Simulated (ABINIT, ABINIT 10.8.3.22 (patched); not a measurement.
# BAs (F-43m): making up for missing bands

Wanted: gap and time of BAs (F-43m) with truncated and completed band sums.

Main program and level: ABINIT 10.8.3.22 (patched build); LDA and many-body steps on it, plane waves.

### 1. Set-up

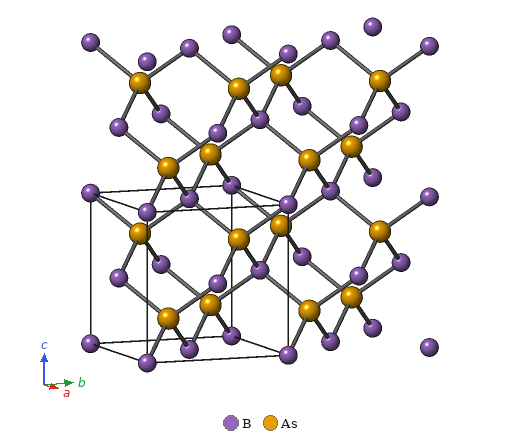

Start, viewed slightly off an axis; boron purple, arsenic orange. 1×2×2 cells are drawn. This picture shows the conventional cell, with its axes. Bonds to atoms that aren't drawn are left out. Some periodic images of atoms are drawn too.

The cell and positions come from the Crystallography Open Database and are kept as given unless a step says otherwise.

### 2. Empty states on the mesh, 4×4×4 mesh, 50 bands

This step: ABINIT 10.8.3.22 (patched build); DFT, LDA, plane waves, norm-conserving pseudopotentials.

The sums over transitions need many empty states on a uniform mesh; this step solves for them.

run.abi reads:

```
acell 3*1.0 Angstrom
rprim 
  -0.000000000000 2.388500000000 2.388500000000
  2.388500000000 -0.000000000000 2.388500000000
  2.388500000000 2.388500000000 -0.000000000000
ntypat 2
znucl 5 33
natom 2
typat 1 2
xred 
  0.000000000000 0.000000000000 0.000000000000
  0.250000000000 0.250000000000 0.250000000000
pp_dirpath "pseudos"
pseudos "B.upf, As.upf"
ecut 34
ngkpt 4 4 4
nshiftk 1
shiftk 0 0 0
kptopt 1
chksymbreak 0
iscf -2
irdden 1
istwfk *1
nband 50
nbdbuf 4
tolwfr 1e-09
nstep 60
prtvol 0
indata_prefix "in"
outdata_prefix "out"
tmpdata_prefix "tmp"
```

The run is started by

```sh
$ abinit run.abi > log
```

Numbers of over 12 decimals in the logs are rounded to 6 here.

The log of the run:

```text
.Version 10.8.3.22 of ABINIT. v10.8.2 released Aug 2026.

 Symmetries : space group F-4 3 m (#216); Bravais cF (face-center cubic)
[... echo of the input left out ...]
== DATASET  1 ==================================================================
-   mpi_nproc: 1, omp_nthreads: -1 (-1 if OMP is not activated)

--- !DatasetInfo
iteration_state: {dtset: 1, }
dimensions: {natom: 2, nkpt: 8, mband: 50, nsppol: 1, nspinor: 1, nspden: 1, mpw: 1807, }
cutoff_energies: {ecut:  34.0, pawecutdg:  -1.0, }
[...]
2.05885    2.05885    2.05885    2.23558    2.23558    2.23558    2.30225    2.33779
   2.33779    2.36246    2.36246    2.36246    2.36406    2.36406    2.38986    2.38986
   2.38986    2.43158
 prteigrs : prtvol=0 or 1, do not print more k-points.

== END DATASET(S) ==============================================================
================================================================================

 -outvars: echo values of variables after computation  --------
            nband          50
             nkpt           8
          spgroup         216
 [... the other variables as echoed above ...]

 Calculation completed.
```

It took 12 s on 1 MPI rank of Arm Neoverse V2, shared host; peak memory 0.07 GiB.

This step gave:

| Quantity | Value |
| --- | --- |
| gap | 1.352 eV |
| k of the valence top | 0, 0, 0 |
| k of the conduction bottom | 0.5, 0.5, 0 |
| least direct gap | 3.265 eV |
| k points computed | 8 |
| lowest point of the top converged band, above the valence top | 56.5741 eV |

On this mesh the gap is 1.352 eV.

The density comes from a self-consistent run that is not shown.

### 3. Screening, 4×4×4 mesh, 46 bands, screening to 152.4 eV

The RPA dielectric matrix is built and inverted for each q.

This step: RPA screening on LDA, plane waves, norm-conserving pseudopotentials.

run.abi: that of step 2 with these lines changed.

```diff
@@ -20,10 +20,11 @@
 chksymbreak 0
-iscf -2
-irdden 1
 istwfk *1
-nband 50
-nbdbuf 4
-tolwfr 1e-09
-nstep 60
-prtvol 0
+occopt 1
+irdwfk 1
+optdriver 3
+nband 46
+ecuteps 5.6
+inclvkb 2
+awtr 1
+symchi 1
 indata_prefix "in"
```

The run is started by

```sh
$ abinit run.abi > log
```

The log of the run:

```text
.Version 10.8.3.22 of ABINIT. v10.8.2 released Aug 2026.

 Symmetries : space group F-4 3 m (#216); Bravais cF (face-center cubic)
[... echo of the input left out ...]
== DATASET  1 ==================================================================
-   mpi_nproc: 1, omp_nthreads: -1 (-1 if OMP is not activated)

--- !DatasetInfo
iteration_state: {dtset: 1, }
dimensions: {natom: 2, nkpt: 8, mband: 46, nsppol: 1, nspinor: 1, nspden: 1, mpw: 1807, }
cutoff_energies: {ecut:  34.0, pawecutdg:  -1.0, }
electrons: {nelect:   1.80000000E+01, charge:   0.00000000E+00, occopt:   1.00000000E+00, tsmear:   1.00000000E-02, }

 SCREENING: Calculation of the susceptibility and dielectric matrices

 Based on a program developped by R.W. Godby, V. Olevano, G. Onida, and L. Reining.
 Incorporated in ABINIT by V. Olevano, G.-M. Rignanese, and M. Torrent.
.Using double precision arithmetic ; gwpc =  8

[... cell and pseudopotentials left out ...]
--------------------------------------------------------------------------------

 ==== K-mesh for the wavefunctions ====
 Number of points in the irreducible wedge :     8
[... list of points left out ...]
 Together with 24 symmetry operations and time-reversal symmetry
 yields    64 points in the full Brillouin Zone.

 ==== Q-mesh for the screening function ====
 Number of points in the irreducible wedge :     8
[... list of points left out ...]
 Together with 24 symmetry operations and time-reversal symmetry
 yields    64 points in the full Brillouin Zone.

 setmesh: FFT mesh size selected  =    24x   24x   24
          total number of points  =        13824

 vcoul_init : cutoff-mode = AUXILIARY_FUNCTION
 q-points for optical limit:   1
     1)      0.000010    0.000020    0.000030

- screening: taking advantage of time-reversal symmetry
- Maximum band index for partially occupied states nbvw = 9
- Remaining bands to be divided among processors   nbcw = 37
- Number of bands treated by each node ~37

 Number of electrons calculated from density =   18.0000; Expected =   18.0000
 average of density, n =  0.097875
 r_s =    1.3461
 omega_plasma =   30.1780 [eV]

 calculating chi0 at frequencies [eV] :
  1    0.000000E+00    0.000000E+00
  2    0.000000E+00    3.017802E+01

--------------------------------------------------------------------------------
  q-point number  1        q = ( 0.000000, 0.000000, 0.000000) [r.l.u.]
--------------------------------------------------------------------------------
[... chi0 elements left out ...]
 For q-point:  0.000010 0.000020 0.000030
  dielectric constant =  14.1085
  dielectric constant without local fields =  15.4676

  Average fulfillment of the sum rule on Im[epsilon] for q-point    1 :     47.20  [%]
[... wings left out ...]
  q-point number  2        q = ( 0.250000, 0.000000, 0.000000) [r.l.u.]
--------------------------------------------------------------------------------
[... chi0 elements left out ...]
  Average fulfillment of the sum rule on Im[epsilon] for q-point    2 :     60.28  [%]

 [... 6 further q-points ...]
```

The job ended after 11 s (1 MPI rank; peak memory 0.15 GiB).

This step gave:

```yaml
eps_infinity_with_local_fields_on_this_mesh_along_the_program_s_q_direction: 14.11
the_same_without_local_fields: 15.47
plasma_frequency: 30.18 eV
plane_waves_in_the_screening_matrix: 113
```

Local fields lower ε∞ by 9 %. On a Γ-centred mesh this coarse the value itself is usually too large, while a short band sum pulls it down.

### 4. 46 bands

The self-energy is evaluated for the states that the input lists, and the levels follow from it, in one-shot runs by the linearised quasiparticle equation.

This step: G0W0 on LDA, plane waves, norm-conserving pseudopotentials.

run.abi: that of step 3 with these lines changed.

```diff
@@ -23,8 +23,17 @@
 irdwfk 1
-optdriver 3
+optdriver 4
 nband 46
+gwcalctyp 0
+ecutsigx 34
+symsigma 1
+nkptgw 2
+kptgw 
+  0.0000000000 0.0000000000 0.0000000000
+  0.5000000000 0.5000000000 0.0000000000
+bdgw 
+  7 12
+  8 11
 ecuteps 5.6
-inclvkb 2
-awtr 1
-symchi 1
+irdscr 1
+ppmodel 1
 indata_prefix "in"
```

The run is started by

```sh
$ abinit run.abi > log
```

The log of the run:

```text
.Version 10.8.3.22 of ABINIT. v10.8.2 released Aug 2026.

 Symmetries : space group F-4 3 m (#216); Bravais cF (face-center cubic)
[... echo of the input left out ...]
== DATASET  1 ==================================================================
-   mpi_nproc: 1, omp_nthreads: -1 (-1 if OMP is not activated)

--- !DatasetInfo
iteration_state: {dtset: 1, }
dimensions: {natom: 2, nkpt: 8, mband: 46, nsppol: 1, nspinor: 1, nspden: 1, mpw: 1807, }
cutoff_energies: {ecut:  34.0, pawecutdg:  -1.0, }
electrons: {nelect:   1.80000000E+01, charge:   0.00000000E+00, occopt:   1.00000000E+00, tsmear:   1.00000000E-02, }

 SIGMA: Calculation of the GW corrections

 Based on a program developped by R.W. Godby, V. Olevano, G. Onida, and L. Reining.
 Incorporated in ABINIT by V. Olevano, G.-M. Rignanese, and M. Torrent.
.Using double precision arithmetic ; gwpc =  8

[... cell and pseudopotentials left out ...]
--------------------------------------------------------------------------------

 ==== K-mesh for the wavefunctions ====
 Number of points in the irreducible wedge :     8
[... list of points left out ...]
 Together with 24 symmetry operations and time-reversal symmetry
 yields    64 points in the full Brillouin Zone.

 ==== Q-mesh for screening function ====
 Number of points in the irreducible wedge :     8
[... list of points left out ...]
 Together with 24 symmetry operations and time-reversal symmetry
 yields    64 points in the full Brillouin Zone.

 vcoul_init : cutoff-mode = AUXILIARY_FUNCTION
 q-points for optical limit:   1
     1)      0.000010    0.000020    0.000030
 setmesh: FFT mesh size selected  =    36x   36x   36
          total number of points  =        46656

 Number of electrons calculated from density =   18.0000; Expected =   18.0000
 average of density, n =  0.097875
 r_s =    1.3461
 omega_plasma =   30.1780 [eV]

 === KS Band Gaps ===
  >>>> For spin  1
   Minimum direct gap =   3.2646 [eV], located at k-point      :   0.0000  0.0000  0.0000
   Fundamental gap    =   1.3515 [eV], Top of valence bands at :   0.0000  0.0000  0.0000
                                       Bottom of conduction at :   0.5000  0.5000  0.0000
 SIGMA fundamental parameters:
 PLASMON POLE MODEL  1
 number of plane-waves for SigmaX                 1807
 number of plane-waves for SigmaC and W            113
 number of plane-waves for wavefunctions          1807
 number of bands                                    46
 number of independent spin polarizations            1
 number of spinorial components                      1
 number of k-points in IBZ                           8
 number of q-points in IBZ                           8
 number of symmetry operations                      24
 number of k-points in BZ                           64
 number of q-points in BZ                           64
 number of frequencies for dSigma/dE                 9
 frequency step for dSigma/dE [eV]                0.25
 number of omega for Sigma on real axis              0
 max omega for Sigma on real axis  [eV]           0.00
 zcut for avoiding poles [eV]                     0.10

 EPSILON^-1 parameters (SCR file):
 dimension of the eps^-1 matrix on file            113
 dimension of the eps^-1 matrix used               113
 number of plane-waves for wavefunctions          1807
 number of bands                                    46
 number of q-points in IBZ                           8
 number of frequencies                               2
 number of real frequencies                          1
 number of imag frequencies                          1

 matrix elements of self-energy operator (all in [eV])

 Perturbative Calculation

--- !SelfEnergy_ee
iteration_state: {dtset: 1, }
kpoint     : [   0.000,    0.000,    0.000, ]
spin       : 1
KS_gap     :    3.265
QP_gap     :    4.106
Delta_QP_KS:    0.841
data: !SigmaeeData |
     Band     E0 <VxcDFT>   SigX SigC(E0)      Z dSigC/dE  Sig(E)    E-E0       E
        7   6.440 -13.886 -15.788   1.458   0.805  -0.241 -14.244  -0.358   6.082
        8   6.440 -13.886 -15.788   1.458   0.805  -0.241 -14.244  -0.358   6.082
        9   6.440 -13.886 -15.788   1.458   0.805  -0.241 -14.244  -0.358   6.082
       10   9.705 -12.825  -8.273  -3.955   0.809  -0.237 -12.342   0.483  10.188
       11   9.705 -12.825  -8.273  -3.955   0.809  -0.237 -12.342   0.483  10.188
       12   9.705 -12.825  -8.273  -3.955   0.809  -0.237 -12.342   0.483  10.188

--- !SelfEnergy_ee
iteration_state: {dtset: 1, }
kpoint     : [   0.500,    0.500,    0.000, ]
spin       : 1
KS_gap     :    5.421
QP_gap     :    6.647
Delta_QP_KS:    1.226
data: !SigmaeeData |
     Band     E0 <VxcDFT>   SigX SigC(E0)      Z dSigC/dE  Sig(E)    E-E0       E
        8   2.371 -12.908 -16.448   2.718   0.790  -0.266 -13.557  -0.649   1.722
        9   2.371 -12.908 -16.448   2.718   0.790  -0.266 -13.557  -0.649   1.722
       10   7.792 -11.361  -6.620  -4.037   0.819  -0.221 -10.784   0.577   8.369
       11   7.889 -11.104  -6.492  -4.011   0.816  -0.225 -10.614   0.490   8.380

== END DATASET(S) ==============================================================
================================================================================

 -outvars: echo values of variables after computation  --------
           etotal      0.0000000000E+00
            nband          46
             nkpt           8
          spgroup         216
 [... the other variables as echoed above ...]

 Calculation completed.
```

Elapsed: 4.5 s, on 1 MPI rank; peak memory 0.15 GiB.

Numbers from this step:

```yaml
g0w0_gap_on_the_points_computed: 2.287 eV
starting_gap_on_the_mesh: 1.352 eV
k_of_the_valence_top: 0, 0, 0
k_of_the_conduction_bottom: 0.5, 0.5, 0
z_at_the_valence_top: 0.805
z_at_the_conduction_bottom: 0.819
least_direct_g0w0_gap_on_the_computed_points: 4.106 eV
```

The gap on the mesh goes from 1.35 eV to 2.29 eV, a correction of +0.94 eV.

### 5. Screening, 4×4×4 mesh, 17 bands, screening to 152.4 eV

This step: RPA screening on LDA, plane waves, norm-conserving pseudopotentials.

run.abi: that of step 4 with these lines changed.

```diff
@@ -23,17 +23,8 @@
 irdwfk 1
-optdriver 4
-nband 46
-gwcalctyp 0
-ecutsigx 34
-symsigma 1
-nkptgw 2
-kptgw 
-  0.0000000000 0.0000000000 0.0000000000
-  0.5000000000 0.5000000000 0.0000000000
-bdgw 
-  7 12
-  8 11
+optdriver 3
+nband 17
 ecuteps 5.6
-irdscr 1
-ppmodel 1
+inclvkb 2
+awtr 1
+symchi 1
 indata_prefix "in"
```

The run is started by

```sh
$ abinit run.abi > log
```

The log of the run:

```text
.Version 10.8.3.22 of ABINIT. v10.8.2 released Aug 2026.

 Symmetries : space group F-4 3 m (#216); Bravais cF (face-center cubic)
[... echo of the input left out ...]
== DATASET  1 ==================================================================
-   mpi_nproc: 1, omp_nthreads: -1 (-1 if OMP is not activated)

--- !DatasetInfo
iteration_state: {dtset: 1, }
dimensions: {natom: 2, nkpt: 8, mband: 17, nsppol: 1, nspinor: 1, nspden: 1, mpw: 1807, }
cutoff_energies: {ecut:  34.0, pawecutdg:  -1.0, }
electrons: {nelect:   1.80000000E+01, charge:   0.00000000E+00, occopt:   1.00000000E+00, tsmear:   1.00000000E-02, }

 SCREENING: Calculation of the susceptibility and dielectric matrices

 Based on a program developped by R.W. Godby, V. Olevano, G. Onida, and L. Reining.
 Incorporated in ABINIT by V. Olevano, G.-M. Rignanese, and M. Torrent.
.Using double precision arithmetic ; gwpc =  8

[... cell and pseudopotentials left out ...]
--------------------------------------------------------------------------------

 ==== K-mesh for the wavefunctions ====
 Number of points in the irreducible wedge :     8
[... list of points left out ...]
 Together with 24 symmetry operations and time-reversal symmetry
 yields    64 points in the full Brillouin Zone.

 ==== Q-mesh for the screening function ====
 Number of points in the irreducible wedge :     8
[... list of points left out ...]
 Together with 24 symmetry operations and time-reversal symmetry
 yields    64 points in the full Brillouin Zone.

 setmesh: FFT mesh size selected  =    24x   24x   24
          total number of points  =        13824

 vcoul_init : cutoff-mode = AUXILIARY_FUNCTION
 q-points for optical limit:   1
     1)      0.000010    0.000020    0.000030

- screening: taking advantage of time-reversal symmetry
- Maximum band index for partially occupied states nbvw = 9
- Remaining bands to be divided among processors   nbcw = 8
- Number of bands treated by each node ~8

 Number of electrons calculated from density =   18.0000; Expected =   18.0000
 average of density, n =  0.097875
 r_s =    1.3461
 omega_plasma =   30.1780 [eV]

 calculating chi0 at frequencies [eV] :
  1    0.000000E+00    0.000000E+00
  2    0.000000E+00    3.017802E+01

--------------------------------------------------------------------------------
  q-point number  1        q = ( 0.000000, 0.000000, 0.000000) [r.l.u.]
--------------------------------------------------------------------------------
[... chi0 elements left out ...]
 For q-point:  0.000010 0.000020 0.000030
  dielectric constant =  13.9815
  dielectric constant without local fields =  15.4139

  Average fulfillment of the sum rule on Im[epsilon] for q-point    1 :     12.78  [%]
[... wings left out ...]
  q-point number  2        q = ( 0.250000, 0.000000, 0.000000) [r.l.u.]
--------------------------------------------------------------------------------
[... chi0 elements left out ...]
  Average fulfillment of the sum rule on Im[epsilon] for q-point    2 :     37.21  [%]

 [... 6 further q-points ...]
```

Elapsed: 3.5 s, on 1 MPI rank; peak memory 0.11 GiB.

This step gave:

| Quantity | Value |
| --- | --- |
| ε∞ with local fields, on this mesh, along the program's q direction | 13.98 |
| the same without local fields | 15.41 |
| plasma frequency | 30.18 eV |
| plane waves in the screening matrix | 113 |

(Part 1 of 2 ends here.)

[Paths, hosts, dates, memory and timing lines, banners, echoed tables and standing remarks are left out of the program output.]

[Logs are printed without paths, hosts, clocks, repeated set-up lines and the standing remarks that a program may print on its own settings, such as how far it seeks lower states.]

[Runs of the session that timed out or met a known fault of the program may be left out.]

[Hosts, paths, dates, database ids (printed as entryN), source tags and the programs' standing remarks are cut or masked in the printed files.]

[G0W0 gaps are taken among the corrected bands and points alone; a level outside them can change the order at an edge.]

[Where the unnamed code stands beside ABINIT at settings called matched, ABINIT's density can come from a denser mesh and the files from another edition; pairs whose starting gaps differed by over 0.03 eV were left out, so agreement reads better than it is.]
